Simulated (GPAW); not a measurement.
# Cost against accuracy in the optics of ZnS (Wurtzite-2H)

Settings are changed, step by step, from a base run on ZnS (Wurtzite-2H). The cell comes from an older database entry, whose edges can differ from later determinations, mostly by under a per cent.

Program: GPAW 26.7.0. Level of theory: DFT, PBE, plane-wave PAW (GPAW data sets), scalar-relativistic, RPA, optical limit. Results are calculated unless marked as measured.

The database entry behind the starting cell differs from later determinations by our own check (about 0.4 % short), so it need not match the best structure at ambient conditions.

## 1. Starting point

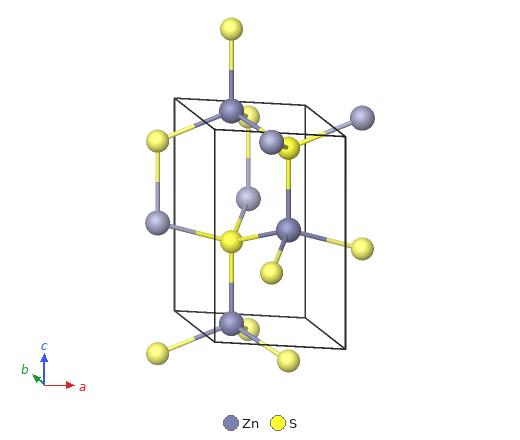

The starting structure, seen slightly off an axis (zinc blue, sulfur yellow). Some periodic images of atoms are drawn too.

Structure file:

```cif
data_structure
_symmetry_space_group_name_H-M 'P 1'
_symmetry_Int_Tables_number 1
_cell_length_a 3.8110
_cell_length_b 3.8110
_cell_length_c 6.2340
_cell_angle_alpha 90.000
_cell_angle_beta 90.000
_cell_angle_gamma 120.000
_cell_volume 78.41
loop_
_atom_site_label
_atom_site_type_symbol
_atom_site_fract_x
_atom_site_fract_y
_atom_site_fract_z
_atom_site_occupancy
Zn1 Zn 0.66667 0.33333 0.50000 1
Zn2 Zn 0.33333 0.66667 0.00000 1
S3 S 0.66667 0.33333 0.88500 1
S4 S 0.33333 0.66667 0.38500 1
```

## 2. Ground state

The self-consistent density comes first; it also tells whether there is a gap, which decides the occupations and the need for a Drude term.

This step: DFT, PBE, plane-wave PAW (GPAW data sets), scalar-relativistic, ground state (GPAW 26.7.0).

File gs.py:

```python
from ase import Atoms
from ase.dft.bandgap import bandgap
from gpaw import GPAW, PW, FermiDirac

atoms = Atoms(['Zn', 'Zn', 'S', 'S'],
              cell=[[3.81100000, 0.00000000, 0.00000000],
                    [-1.90550000, 3.30042281, 0.00000000],
                    [0.00000000, 0.00000000, 6.23400000]],
              scaled_positions=[[0.66666667, 0.33333333, 0.50000000],
                                [0.33333333, 0.66666667, 0.00000000],
                                [0.66666667, 0.33333333, 0.88500000],
                                [0.33333333, 0.66666667, 0.38500000]],
              pbc=[True, True, True])
atoms.calc = GPAW(mode=PW(400), xc='PBE', kpts={'size': (7, 7, 4), 'gamma': True},
                  occupations=FermiDirac(0.05), maxiter=150, txt='gs.txt')
print('energy (eV)', atoms.get_potential_energy())
print('Fermi level (eV)', atoms.calc.get_fermi_level())
print('valence electrons', atoms.calc.get_number_of_electrons())
print('gap (eV)', bandgap(atoms.calc, output=None)[0])
print('direct gap (eV)', bandgap(atoms.calc, direct=True, output=None)[0])
atoms.calc.write('gs.gpw')
```

Command:

```
$ OMP_NUM_THREADS=1 python gs.py
```

Numbers of over 12 decimals in the logs are rounded to 6 here.

Output:

```text
__  _  _
 | _ |_)|_||  |
 |__||  | ||/\| - 26.7.0

Versions:
  Python: 3.12.14
  ASE:    3.29.0
  Numpy:  2.5.5
  Scipy:  1.18.1
  Libxc:  7.0.0

Input parameters:
  mode=PW(ecut=400.0),
  kpts=MonkhorstPack(size=(7, 7, 4), gamma=True),
  maxiter=150,
  occupations=Occupations(name='fermi-dirac', width=0.05, fixmagmom=False),
  xc=XC(name='PBE')

Diagonalizing LCAO Hamiltonian
Converting LCAO to pw mode

            S

[...]
|         10 |        -1.962 |     2.000 |
|         11 |        -1.804 |     2.000 |
[...]
|         24 |        11.403 |     0.000 |
|         25 |        13.118 |     0.000 |

Gap: 2.242 eV
Transition (v -> c):
  (s=0, k=0, n=17, [0.00, 0.00, 0.00]) -> (s=0, k=0, n=18, [0.00, 0.00, 0.00])
No difference between direct/indirect transitions

--- standard output ---
energy (eV) -13.701609
Fermi level (eV) 4.815132
valence electrons 36.0
gap (eV) 2.242257
direct gap (eV) 2.242257
[key lines of the parts left out:]
Converged in 9 steps
Free energy:     -13.701609
dipole moment: (0.000000, 0.000000, -7.440051)  # |e|*Ang
```

The job ended after 36 s (1 thread of Arm Neoverse V2, shared host; peak memory 0.19 GiB).

This step gave:

| Item | Value |
| --- | --- |
| energy | -13.70 eV |
| Fermi energy | 4.815 eV |
| gap on the k-mesh | 2.242 eV |
| direct gap on the mesh | 2.242 eV |
| electrons | 36 |

There is a gap, 2.24 eV on this mesh (points off the mesh can give less), so no carriers' term is needed.

## 3. Bands for the response

At the fixed density, many empty bands are solved on the mesh of the response, since the spectrum sums over them.

This step: DFT, PBE, plane-wave PAW (GPAW data sets), scalar-relativistic, bands at fixed density (GPAW 26.7.0).

File nscf.py:

```python
from ase.dft.bandgap import bandgap
from gpaw import GPAW, FermiDirac

calc = GPAW('gs.gpw').fixed_density(kpts={'size': (8, 8, 4), 'gamma': True}, nbands=62, convergence={'bands': 56},
                                    occupations=FermiDirac(0.001), txt='nscf.txt')
print('gap (eV)', bandgap(calc, output=None)[0])
print('direct gap (eV)', bandgap(calc, direct=True, output=None)[0])
print('top band over the Fermi level (eV)', min(calc.get_eigenvalues(kpt=k)[55] for k in range(len(calc.get_ibz_k_points()))) - calc.get_fermi_level())
calc.write('full.gpw', mode='all')
```

Command:

```
$ OMP_NUM_THREADS=1 python nscf.py
```

Output:

```text
Diagonalizing LCAO Hamiltonian
Converting LCAO to pw mode
convergence criteria:
- Maximum integral of absolute [eigenst]ate change: 4e-08 eV^2 / valence electron
maximum number of iterations: 150

SCF iterations
|iter     |      energy | eigst |  dens |
|iter:   1||             | +3.69 |       |
|iter:   2||             | +2.59 |       |
|iter:   3||             | +1.97 |       |
[...]
|iter:  14||             | -6.63 |       |
|iter:  15||             | -7.16 |       |
|iter:  16||             | -7.73c|       |
SCF steps: 16
  __  _  _
 | _ |_)|_||  |
 |__||  | ||/\| - 26.7.0

Versions:
  Python: 3.12.14
  ASE:    3.29.0
  Numpy:  2.5.5
  Scipy:  1.18.1
  Libxc:  7.0.0

Input parameters:
  mode=PW(ecut=400.0),
  convergence={'bands': 56},
  gpts=array([18, 18, 30]),
  kpts=MonkhorstPack(size=(8, 8, 4), gamma=True),
  maxiter=150,
  nbands=62,
  occupations=Occupations(name='fermi-dirac', width=0.001, fixmagmom=False),
  parallel={},
  xc=XC(name='PBE')

--- standard output ---
gap (eV) 2.242257
direct gap (eV) 2.242257
top band over the Fermi level (eV) 28.468027
```

Wall time 2.9 min (1 thread); peak memory 0.29 GiB.

## 4. Dielectric function, RPA

Transitions between filled and empty bands, summed over the zone, give the optical response, so mesh, band count and broadening shape it.

The induced potential is part of this response.

This step: DFT, PBE, plane-wave PAW (GPAW data sets), scalar-relativistic, RPA, optical limit (GPAW 26.7.0).

File df.py:

```python
from gpaw.response.df import DielectricFunction

df = DielectricFunction('full.gpw', frequencies={'type': 'nonlinear', 'domega0': 0.03, 'omega2': 8},
                        ecut=30,
                        eta=0.15,
                        nbands=56,
                        txt='df.txt')
for direction in ['x', 'z']:
    df.get_dielectric_function(xc='RPA', direction=direction, filename=f'df_{direction}.csv')
```

Command:

```
$ OMP_NUM_THREADS=1 python df.py
```

Output:

```text
Using integrator: PointIntegrator
NonLinearFrequencyDescriptor(from 0.000 to 45.181 eV, 452 points)
Nonperiodic BCs:  [False False False]
Using integrator: PointIntegrator
NonLinearFrequencyDescriptor(from 0.000 to 45.181 eV, 452 points)
Nonperiodic BCs:  [False False False]

Calculating chi0 body with:
    Ground state adapter containing:
    Number of spins: 1
    Number of kpoints: 256
    Number of irreducible kpoints: 78
    Number of completely occupied states: 18
    Number of partially occupied states: 18

    Linear response parametrization:
    q_c: [0.0, 0.0, 0.0]
[...]
Calculating chi0 optical extensions with:
    Ground state adapter containing:
    Number of spins: 1
    Number of kpoints: 256
    Number of irreducible kpoints: 78
    Number of completely occupied states: 18
    Number of partially occupied states: 18

    Linear response parametrization:
    Number of frequency points: 452
    Planewave cutoff: 30.0
    Number of bands: 56
    Number of planewaves: 35
    Broadening (eta): 0.15
Integrating chi0 head and wings.

Symmetries of q_c:
    Direct symmetries (Uq -> q): 2
    Indirect symmetries (TUq -> q): 2
In total 4 allowed symmetries.

78 groups of equivalent kpoints. 69.53125% reduction.

Integral kind: spectral function wings
```

It took 22 s on 1 thread; peak memory 0.26 GiB.

Numbers from this step:

```
electronic dielectric constant ε∞, mean over x, y and z (by symmetry where fewer were run) : 5.633
centre of weight of the strongest loss peak in the window                                  : 18.17 eV
```

The Im ε has structure finer than the step of the table below, so its rows give means over 2 eV, whole bins alone (the curve runs from 0 to 28.4 eV). Peaks (eV: height): E ∥ x 3.2: 2.43, 3.9: 4.50, 4.8: 7.82, 5.4: 9.06, 5.9: 8.57, 7.0: 8.59; E ∥ z 3.1: 3.36, 5.5: 9.57, 5.8: 9.64, 7.0: 7.39.

Sum at mesh points, not converged in k; values under the direct gap are tails of Lorentzian lines. Table of Im ε by photon energy; means over each step:

| photon energy (eV) | E ∥ x | E ∥ z |
| --- | --- | --- |
| 2 | 0.416 | 0.517 |
| 4 | 3.66 | 3.80 |
| 6 | 7.21 | 7.41 |
| 8 | 5.26 | 4.94 |
| 10 | 3.02 | 2.81 |
| 12 | 1.66 | 1.59 |
| 14 | 0.956 | 0.949 |
| 16 | 0.560 | 0.657 |
| 18 | 0.462 | 0.430 |
| 20 | 0.411 | 0.408 |
| 22 | 0.313 | 0.316 |
| 24 | 0.266 | 0.249 |
| 26 | 0.205 | 0.229 |

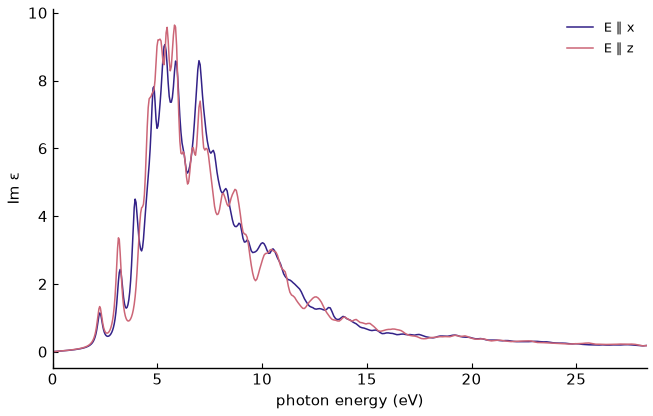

Im ε, plotted against photon energy.

## 5. Bootstrap kernel with scissors of 2 eV

The bootstrap kernel takes its long-range strength from the dielectric function itself, with no typed parameter.

This step: DFT, PBE, plane-wave PAW (GPAW data sets), scalar-relativistic, linear-response TDDFT with the bootstrap kernel, optical limit (GPAW 26.7.0).

File df.py:

```python
from gpaw.response.df import DielectricFunction

df = DielectricFunction('full.gpw', frequencies={'type': 'nonlinear', 'domega0': 0.03, 'omega2': 8},
                        ecut=30,
                        eta=0.15,
                        nbands=56,
                        eshift=2,
                        txt='df.txt')
for direction in ['x']:
    df.get_dielectric_function(xc='Bootstrap', direction=direction, filename=f'df_{direction}.csv')
```

Command:

```
$ OMP_NUM_THREADS=1 python df.py
```

Output:

```text
Using integrator: PointIntegrator
NonLinearFrequencyDescriptor(from 0.000 to 45.181 eV, 452 points)
Nonperiodic BCs:  [False False False]
Using integrator: PointIntegrator
NonLinearFrequencyDescriptor(from 0.000 to 45.181 eV, 452 points)
Nonperiodic BCs:  [False False False]

Calculating chi0 body with:
    Ground state adapter containing:
    Number of spins: 1
    Number of kpoints: 256
    Number of irreducible kpoints: 78
    Number of completely occupied states: 18
    Number of partially occupied states: 18

    Linear response parametrization:
    q_c: [0.0, 0.0, 0.0]
[...]
Calculating chi0 optical extensions with:
    Ground state adapter containing:
    Number of spins: 1
    Number of kpoints: 256
    Number of irreducible kpoints: 78
    Number of completely occupied states: 18
    Number of partially occupied states: 18

    Linear response parametrization:
    Number of frequency points: 452
    Planewave cutoff: 30.0
    Number of bands: 56
    Number of planewaves: 35
    Broadening (eta): 0.15
Integrating chi0 head and wings.

Symmetries of q_c:
    Direct symmetries (Uq -> q): 2
    Indirect symmetries (TUq -> q): 2
In total 4 allowed symmetries.

78 groups of equivalent kpoints. 69.53125% reduction.

Integral kind: spectral function wings
```

Elapsed: 23 s, on 1 thread; peak memory 0.26 GiB.

This step gave:

| Quantity | Value |
| --- | --- |
| electronic dielectric constant ε∞ along x | 5.222 |
| centre of weight of the strongest loss peak in the window | 20.56 eV |

The Im ε has structure finer than the step of the table below, so its rows give means over 2 eV, whole bins alone (the curve runs from 0 to 28.4 eV). Peaks (eV: height): base run 3.2: 2.43, 3.9: 4.50, 4.8: 7.82, 5.4: 9.06, 5.9: 8.57, 7.0: 8.59; bootstrap kernel with scissors of 2 eV 5.2: 4.63, 5.9: 9.14, 6.7: 13.4, 7.2: 11.7, 8.9: 8.15.

The runs together. The Im ε by photon energy; means over each step:

| photon energy (eV) | base run | bootstrap kernel with scissors of 2 eV |
| --- | --- | --- |
| 2 | 0.416 | 0.0655 |
| 4 | 3.66 | 0.775 |
| 6 | 7.21 | 7.16 |
| 8 | 5.26 | 8.01 |
| 10 | 3.02 | 4.27 |
| 12 | 1.66 | 2.53 |
| 14 | 0.956 | 1.39 |
| 16 | 0.560 | 0.841 |
| 18 | 0.462 | 0.516 |
| 20 | 0.411 | 0.440 |
| 22 | 0.313 | 0.395 |
| 24 | 0.266 | 0.306 |
| 26 | 0.205 | 0.261 |

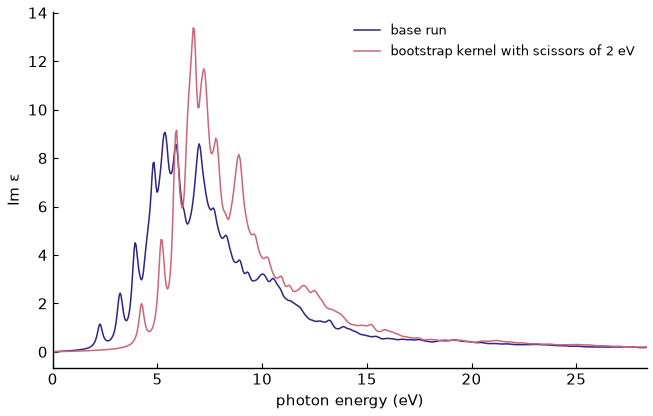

Im ε against photon energy.

ε∞ along x goes from 5.61 to 5.22 and the centre of weight of the strongest loss peak goes from 18.2 to 20.6 eV, at about the same cost with the bands' step included (this step alone took 23 s, against 22 s). Kernel and scissors change together here, so their effects are mixed. The two runs hold different numbers of directions, so their times don't compare closely.

## 6. ALDA kernel

ALDA on top of RPA lets exchange and correlation respond too.

This step: DFT, PBE, plane-wave PAW (GPAW data sets), scalar-relativistic, linear-response TDDFT with the ALDA kernel, optical limit (GPAW 26.7.0).

File df.py:

```python
from gpaw.response.df import DielectricFunction

df = DielectricFunction('full.gpw', frequencies={'type': 'nonlinear', 'domega0': 0.03, 'omega2': 8},
                        ecut=30,
                        eta=0.15,
                        nbands=56,
                        txt='df.txt')
for direction in ['x']:
    df.get_dielectric_function(xc='ALDA', direction=direction, filename=f'df_{direction}.csv')
```

Command:

```
$ OMP_NUM_THREADS=1 python df.py
```

Output:

```text
Using integrator: PointIntegrator
NonLinearFrequencyDescriptor(from 0.000 to 45.181 eV, 452 points)
Nonperiodic BCs:  [False False False]
Using integrator: PointIntegrator
NonLinearFrequencyDescriptor(from 0.000 to 45.181 eV, 452 points)
Nonperiodic BCs:  [False False False]

Calculating chi0 body with:
    Ground state adapter containing:
    Number of spins: 1
    Number of kpoints: 256
    Number of irreducible kpoints: 78
    Number of completely occupied states: 18
    Number of partially occupied states: 18

    Linear response parametrization:
    q_c: [0.0, 0.0, 0.0]
[...]
Calculating chi0 optical extensions with:
    Ground state adapter containing:
    Number of spins: 1
    Number of kpoints: 256
    Number of irreducible kpoints: 78
    Number of completely occupied states: 18
    Number of partially occupied states: 18

    Linear response parametrization:
    Number of frequency points: 452
    Planewave cutoff: 30.0
    Number of bands: 56
    Number of planewaves: 35
    Broadening (eta): 0.15
Integrating chi0 head and wings.

Symmetries of q_c:
    Direct symmetries (Uq -> q): 2
    Indirect symmetries (TUq -> q): 2
In total 4 allowed symmetries.

78 groups of equivalent kpoints. 69.53125% reduction.

Integral kind: spectral function wings
```

It took 27 s on 1 thread; peak memory 0.43 GiB.

This step gave:

```
electronic dielectric constant ε∞ along x                 : 5.769
centre of weight of the strongest loss peak in the window : 18.69 eV
```

The Im ε has structure finer than the step of the table below, so its rows give means over 2 eV, whole bins alone (the curve runs from 0 to 28.4 eV). Peaks (eV: height): base run 3.2: 2.43, 3.9: 4.50, 4.8: 7.82, 5.4: 9.06, 5.9: 8.57, 7.0: 8.59; ALDA kernel 3.9: 4.49, 4.8: 7.97, 5.4: 9.40, 5.9: 8.98, 7.0: 9.35.

The runs together. Table of Im ε by photon energy; means over each step:

| photon energy (eV) | base run | ALDA kernel |
| --- | --- | --- |
| 2 | 0.416 | 0.416 |
| 4 | 3.66 | 3.69 |
| 6 | 7.21 | 7.60 |
| 8 | 5.26 | 5.63 |
| 10 | 3.02 | 3.16 |
| 12 | 1.66 | 1.64 |
| 14 | 0.956 | 0.936 |
| 16 | 0.560 | 0.570 |
| 18 | 0.462 | 0.469 |
| 20 | 0.411 | 0.407 |
| 22 | 0.313 | 0.304 |
| 24 | 0.266 | 0.239 |
| 26 | 0.205 | 0.172 |

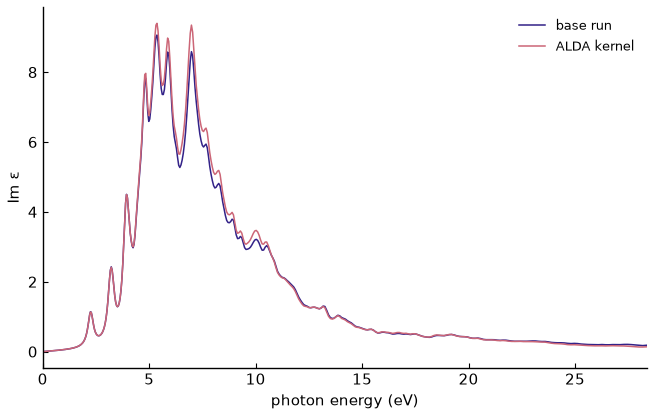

Im ε, plotted against photon energy.

ε∞ along x goes from 5.61 to 5.77 and the centre of weight of the strongest loss peak goes from 18.2 to 18.7 eV, at about the same cost with the bands' step included (this step alone took 27 s, against 22 s). The two runs hold different numbers of directions, so their times don't compare closely.

## 7. Long-range kernel, α = 0.1 with scissors of 1 eV

The long-range kernel −α/q² adds an attraction of electron and hole with one typed parameter; it suits continuum excitons, not bound series.

This step: DFT, PBE, plane-wave PAW (GPAW data sets), scalar-relativistic, linear-response TDDFT with the long-range kernel, α = 0.1, optical limit (GPAW 26.7.0).

df.py: that of step 6 with these lines changed.

```diff
@@ -6,4 +6,5 @@
                         nbands=56,
+                        eshift=1,
                         txt='df.txt')
 for direction in ['x']:
-    df.get_dielectric_function(xc='ALDA', direction=direction, filename=f'df_{direction}.csv')
+    df.get_dielectric_function(xc='LR0.1', direction=direction, filename=f'df_{direction}.csv')
```

Command:

```
$ OMP_NUM_THREADS=1 python df.py
```

Output:

```text
Using integrator: PointIntegrator
NonLinearFrequencyDescriptor(from 0.000 to 45.181 eV, 452 points)
Nonperiodic BCs:  [False False False]
Using integrator: PointIntegrator
NonLinearFrequencyDescriptor(from 0.000 to 45.181 eV, 452 points)
Nonperiodic BCs:  [False False False]

Calculating chi0 body with:
    Ground state adapter containing:
    Number of spins: 1
    Number of kpoints: 256
    Number of irreducible kpoints: 78
    Number of completely occupied states: 18
    Number of partially occupied states: 18

    Linear response parametrization:
    q_c: [0.0, 0.0, 0.0]
[...]
Calculating chi0 optical extensions with:
    Ground state adapter containing:
    Number of spins: 1
    Number of kpoints: 256
    Number of irreducible kpoints: 78
    Number of completely occupied states: 18
    Number of partially occupied states: 18

    Linear response parametrization:
    Number of frequency points: 452
    Planewave cutoff: 30.0
    Number of bands: 56
    Number of planewaves: 35
    Broadening (eta): 0.15
Integrating chi0 head and wings.

Symmetries of q_c:
    Direct symmetries (Uq -> q): 2
    Indirect symmetries (TUq -> q): 2
In total 4 allowed symmetries.

78 groups of equivalent kpoints. 69.53125% reduction.

Integral kind: spectral function wings
```

The job ended after 22 s (1 thread; peak memory 0.26 GiB).

This step gave:

```
electronic dielectric constant ε∞ along x                 : 5.095
centre of weight of the strongest loss peak in the window : 19.54 eV
```

The Im ε has structure finer than the step of the table below, so its rows give means over 2 eV, whole bins alone (the curve runs from 0 to 28.4 eV). Peaks (eV: height): base run 3.2: 2.43, 3.9: 4.50, 4.8: 7.82, 5.4: 9.06, 5.9: 8.57, 7.0: 8.59; long-range kernel, α = 0.1 with scissors of 1 eV 4.2: 2.63, 4.9: 5.00, 5.8: 8.68, 6.3: 9.66, 6.9: 8.83, 8.0: 8.66.

The runs together. The Im ε by photon energy; means over each step:

| photon energy (eV) | base run | long-range kernel, α = 0.1 with scissors of 1 eV |
| --- | --- | --- |
| 2 | 0.416 | 0.111 |
| 4 | 3.66 | 1.64 |
| 6 | 7.21 | 7.03 |
| 8 | 5.26 | 6.37 |
| 10 | 3.02 | 3.60 |
| 12 | 1.66 | 2.40 |
| 14 | 0.956 | 1.19 |
| 16 | 0.560 | 0.703 |
| 18 | 0.462 | 0.501 |
| 20 | 0.411 | 0.451 |
| 22 | 0.313 | 0.353 |
| 24 | 0.266 | 0.297 |
| 26 | 0.205 | 0.232 |

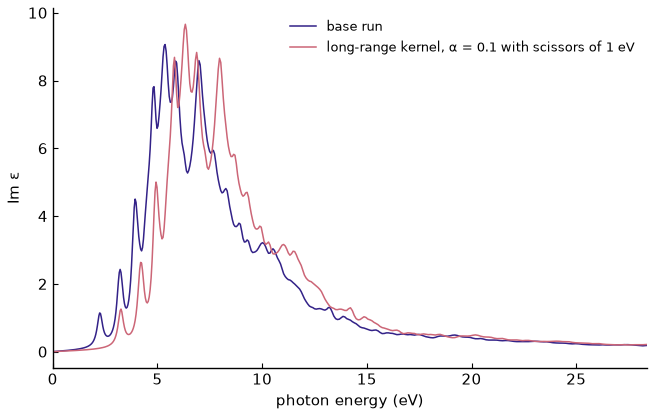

Im ε against photon energy.

ε∞ along x goes from 5.61 to 5.09 and the centre of weight of the strongest loss peak goes from 18.2 to 19.5 eV, at about the same cost with the bands' step included (this step alone took 22 s, against 22 s). Kernel and scissors change together here, so their effects are mixed. The two runs hold different numbers of directions, so their times don't compare closely.

[end of part 1 of 2]

[Machine, clock and banner lines and Python warnings are left out of the logs.]

[Logs are printed without paths, hosts, clocks, repeated set-up lines and the standing remarks that a program may print on its own settings, such as how far it seeks lower states.]

[Hosts, paths, dates, database ids (printed as entryN), source tags and the programs' standing remarks are cut or masked in the printed files.]
